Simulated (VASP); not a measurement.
# Density of states of SnTe

SnTe in the cubic space group Fm3̄m; a = 6.313 Å. Computed with PBE and spin–orbit coupling in VASP (6 × 6 × 6 k-points). Zero is the top of the valence band.

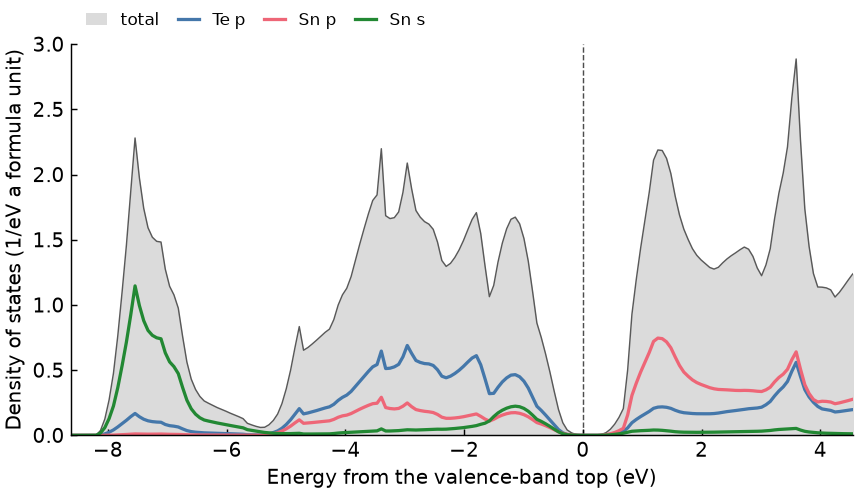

Between 0 and 0.24 eV the mesh has no states: that is the gap. A run along a band path gives 0.18 eV. The filled states reach without a break from zero down to about −8.1 eV and hold 8 electrons a formula unit. The run's other 12 electrons a formula unit lie deeper. In the first eV above the gap the states are mainly Sn p (about 35 %). PBE as a rule gives too small a gap, so the measured one is probably larger. The curves by orbital and the shares of the total count only what lies inside spheres round the atoms; the rest lies between them.

Run time: 24 s on 2 MPI ranks of AMD EPYC 9R14 (Zen 4), shared host (VASP, SCF and DOS, PBE, spin-orbit, SnTe, 2 atoms, k-mesh 6×6×6, cutoff 400 eV).
